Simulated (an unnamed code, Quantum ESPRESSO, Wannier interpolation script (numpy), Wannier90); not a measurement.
# Au: Hall response at cheaper and tighter settings, part 2 of 2

Aim: repeat the whole chain for Au with tighter settings, and see what each step buys.

unnamed code; PBE, plane waves, spinors with spin–orbit coupling; Wannier interpolation.

So far. Step 8 (Self-consistent run, the unnamed code): The run, held to time reversal, converged; its Fermi energy lies at 21.06 eV on this program's zero. Step 8 (Self-consistent run, the unnamed code): Against the run before, the free energy moves by -15 meV an atom.

The database entry behind the starting cell differs from later determinations by our own check (0.1 to 0.3 % short, probably kX units), so it need not match the best structure at ambient conditions.

## (9) Wannier functions

Level of this step: PBE plane-wave DFT on spinors with spin-orbit coupling, norm-conserving fully relativistic potentials; Wannier functions (unnamed code).

The Wannier step is made anew for this run.

Trial orbitals: Au 6s, Au 6p and Au 5d (18 spinor functions). The windows are counted from the Fermi energy of the run before: outer to 37.9 eV above it, frozen to 4.0 eV.

input.yaml reads:

```yaml
crystal:
  lattice:
    - [0.0, 2.035, 2.035]
    - [2.035, 0.0, 2.035]
    - [2.035, 2.035, 0.0]
  atoms:
    - { symbol: Au, position: [0.0, 0.0, 0.0] }
kpoints:
  mp_grid: { grid: [11, 11, 11] }
scf:
  occupations: { method: fermi_dirac, width: 0.05 }
  n_extra_bands: 9
  max_iter: 120
hamiltonian:
  xc: pbe
  pseudopotentials: { kind: nc_fr }
magnetization:
  noncollinear: true
  spin_orbit: true
basis:
  ecutwfc: 1030.0
checkpoint:
  read: ck
  post_process_only: true
output:
  wannier:
    kmesh: [7, 7, 7]
    projections:
      - { species: Au, l: s, shell: 6 }
      - { species: Au, l: p, shell: 6 }
      - { species: Au, l: d, shell: 5 }
    seedname: w
    disentanglement:
      window: [10.89, 58.91]
      frozen_window: [10.89, 25.06]
      conv_tol: 1.0e-07
      mix: 1.0
    minimise: true
    conv_tol: 1.0e-05
    max_iter: 1500
    write_tb: true
```

Command:

```
$ dft run input.yaml --threads 4 --pin off --max-ram 8192MiB --backend cpu --events-out ev --progress --plain --runs-dir out
```

Numbers of over 12 decimals in the logs are rounded to 6 here.

The log of the run:

```text
[...]
Au: the file doesn't list 6p, so it is added from the neutral free atom
[...]
Crystal: 1 atoms, lattice volume = 16.855 Å³
Basis set: ecut = 1030 eV, 1243 PW (Γ)
Bands: 28, of which v1, the nominal top of the filled ones, is band 19 counted from 1 (18 counted from 0)
Symmetry: 48 space group operations + 48 with time reversal
[...]
k-points: 56 of 1331
[...]
k-point 0: bands = [... 15 lower, 16.8428, 18.0825, 18.0825, 18.0825, 18.0825, 35.4712, 35.4712, 38.6901, ... 5 higher]
  k-point 1: bands = [... 15 lower, 16.8908, 17.9927, 17.9927, 18.1010, 18.1010, 35.7927, 35.7927, 37.6728, ... 5 higher]
  k-point 2: bands = [... 15 lower, 17.0758, 17.8233, 17.8233, 18.2316, 18.2316, 34.6038, 34.6038, 36.6373, ... 5 higher]
  k-point 55: bands = [... 15 lower, 17.8650, 19.3553, 19.3553, 25.2540, 25.2540, 26.6845, 26.6845, 28.0905, ... 5 higher]
[...]
[key lines of the parts left out:]
Magnetization: |M| = 0.0000 μB,  M = (+0.0000, +0.0000, +0.0000) μB
Free energy (F): -4019.227769 eV
Fermi energy:    21.060735 eV
```

Elapsed: 49 s, on 4 threads of Arm Neoverse N1, shared host; peak memory 1.3 GiB.

This step gave:

```
gauge-invariant spread                         : 14.31 Å²
total spread                                   : 17.95 Å²
line searches of the spread                    : 44
subspace iterations                            : 65
mean miss of frozen states between mesh points : 0.004766 eV
```

The run warns that some states missed the solver's threshold; the test on the path below shows whether that reached the model.

## (10) Berry-phase sums

The script again builds its own model from the overlaps and sums it.

berry.in reads:

```
seed = w
model = projections
fermi_energy = 21.06073
temperature = 300
threads = 4
electrons = 11
meshes = 42 42 42  91 91 91  133 133 133
reduce_mesh = true
outer_window = 10.89 58.13
frozen_window = 10.89 25.06
subspace_iterations = 15
spread_steps = 150
start = atomic
l_leaves_out = 2  # p shells of the metals
broadening = 0.2
bands_file = bands.tsv
path = 0 0 0  0.5 0 0.5  0.625 0.25 0.625  0.375 0.375 0.75  0 0 0  0.5 0.5 0.5
check_window = 1.5
```

Command:

```
$ python berry.py berry.in
```

The log of the run:

```text
Wannier interpolation of Berry-phase quantities

 bands 46, functions 18, k-points 343 (7 7 7), neighbours 8
 states in the outer window: 32 to 36; frozen: 12 to 14
 subspace: Omega_I = 14.5498 A^2 after 15 iterations; least singular value of the projections 7.18e-02; spread descent 17 steps; share on the trial orbitals 0.9900
 total spread 23.6368 A^2
   n      centre (A)                     spread (A^2)
   1    0.0000    0.0000    0.0000     1.6492
   2    0.0000    0.0000    0.0000     1.6492
   3    0.0000    0.0000    0.0000     2.1095
   4    0.0000    0.0000    0.0000     2.1095
   5    0.0000    0.0000    0.0000     2.1096
   6    0.0000    0.0000    0.0000     2.1096
[...]
sums are averaged over 96 operations of the point group (48 with time reversal)
 Fermi level of the model for 11 electrons at 300 K: 21.1052 eV (+44 meV from the typed one)

 bands on the path within 1.5 eV of the Fermi level: miss against the run's own, r.m.s. 25.3 meV, largest 92 meV (102 levels)
 model ready after 16 s

 anomalous Hall conductivity at the Fermi level (S/cm)
   mesh            T = 0: yz          zx          xy    |  T: yz          zx          xy       seconds   points summed
   42   42   42          0.0         0.0         0.0  |         0.0         0.0         0.0      19.2     74088
   91   91   91          0.0         0.0         0.0  |         0.0         0.0         0.0       7.7     28812
  133  133  133          0.0         0.0         0.0  |         0.0         0.0         0.0      19.7     75460
 mesh 42 42 42: spin Hall z:xy x:yz y:zx     368.4     368.4     368.4; orbital     229.8     229.8     229.8; Nernst   0.000   0.000   0.000
 mesh 91 91 91: spin Hall z:xy x:yz y:zx     368.2     368.2     368.2; orbital     230.2     230.2     230.2; Nernst   0.000   0.000   0.000
 mesh 133 133 133: spin Hall z:xy x:yz y:zx     368.2     368.2     368.2; orbital     230.2     230.2     230.2; Nernst   0.000   0.000   0.000
 largest part removed by the averaging on the shifted mesh 42 42 42 (noise of model and mesh): ahc 0, shc 0, ohc 1

 at the Fermi level, T = 300 K: states below 11.000, density of states 0.299 /eV a cell
[...]
plasma energies xx yy zz (eV):    8.680    8.680    8.680
[...]
spin Hall conductivity ((hbar/e) S/cm); rows current, columns field
   x         0.0        0.0        0.0
             0.0        0.0      368.2
             0.0     -368.2        0.0
   y         0.0        0.0     -368.2
             0.0        0.0        0.0
           368.2        0.0        0.0
   z         0.0      368.2        0.0
          -368.2        0.0        0.0
             0.0        0.0        0.0
 orbital (atom-centred) Hall conductivity ((hbar/e) S/cm); rows current, columns field
   x         0.0        0.0        0.0
             0.0        0.0      230.2
             0.0     -230.2        0.0
   y         0.0        0.0     -230.2
             0.0        0.0        0.0
           230.2        0.0        0.0
   z         0.0      230.2        0.0
          -230.2        0.0        0.0
             0.0        0.0        0.0
[...]
done after 62 s
```

The job ended after 63 s (4 threads; peak memory 0.49 GiB).

Counting electrons on the dense mesh moves the Fermi energy by +44 meV from the typed one; the mesh and smearing of the self-consistent run and the miss of the model all enter. All sums of the script use the moved value.

The model follows the run's bands within 1.5 eV of the Fermi energy to 25 meV r.m.s. and 92 meV at worst, inside the 50 and 400 meV that were set as limits.

On the meshes from coarse to fine the spin Hall component z:xy at 300 K reads 368, 368 and 368 (hbar/e) S/cm. The last step changes it by under 1 %, so at the Fermi energy the sum has settled for this model.

## (11) The runs together

```
                                 run  spin Hall conductivity ((hbar/e) S/cm)  miss along the path near the Fermi energy, r.m.s. (eV)  core-minutes
    830 eV, SCF 9×9×9, Wannier 6×6×6                                     365                                                  0.0210           6.3
1030 eV, SCF 11×11×11, Wannier 7×7×7                                     368                                                  0.0253           8.3
```

The runs together, line z:xy. Table of spin Hall conductivity, z:xy by shift of the Fermi energy, zero at the neutral filling; values in (hbar/e) S/cm:

```csv
shift of the Fermi energy (eV),"830 eV, SCF 9×9×9, Wannier 6×6×6","1030 eV, SCF 11×11×11, Wannier 7×7×7"
-1.4,1055,1059
-1.2,837,846
-1.0,700,706
-0.8,600,605
-0.6,520,525
-0.4,457,462
-0.2,406,410
0.0,365,368
0.2,331,334
0.4,303,305
0.6,280,282
0.8,261,263
1.0,246,247
1.2,233,234
1.4,224,225
```

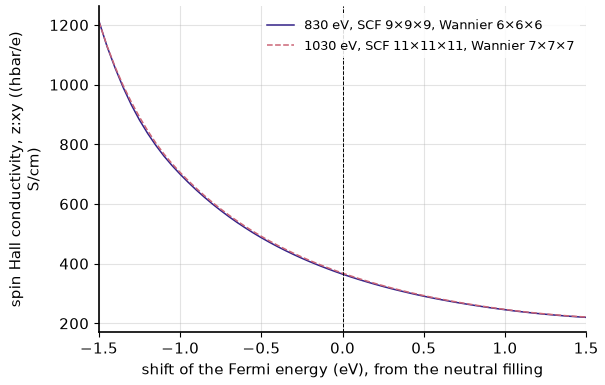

Spin Hall conductivity, z:xy, plotted against shift of the Fermi energy.

## (12) Results

```
spin Hall conductivity z:xy, 830 eV, SCF 9×9×9, Wannier 6×6×6     : 365 (hbar/e) S/cm
spin Hall conductivity z:xy, 1030 eV, SCF 11×11×11, Wannier 7×7×7 : 368 (hbar/e) S/cm
```

Runs whose values don't stand are left out. From the first to the last of the runs compared the spin Hall conductivity goes from 365 to 368 (hbar/e) S/cm, at 1.3 times the cost; the last two runs agree within 1 %. Even the last cutoff lies under the one recommended for the potentials. Only the intrinsic part is computed; wherever there are carriers, scattering adds side-jump and skew parts of either sign.

[Logs and program files are shortened in this print: banners, set-up blocks, solver, clock and traceback lines can be left out without a mark of their own.]

[Logs are printed without paths, hosts, clocks, repeated set-up lines and the standing remarks that a program may print on its own settings, such as how far it seeks lower states.]

[Hosts, paths, dates, database ids (printed as entryN), source tags and the programs' standing remarks are cut or masked in the printed files.]

[Where a cell is said to come from a database of computed structures, the database is the Materials Project.]

[Lattice constants of own cells that a recipe calls measured were typed without a cited source.]

[This study's Quantum ESPRESSO runs used version 7.5.]
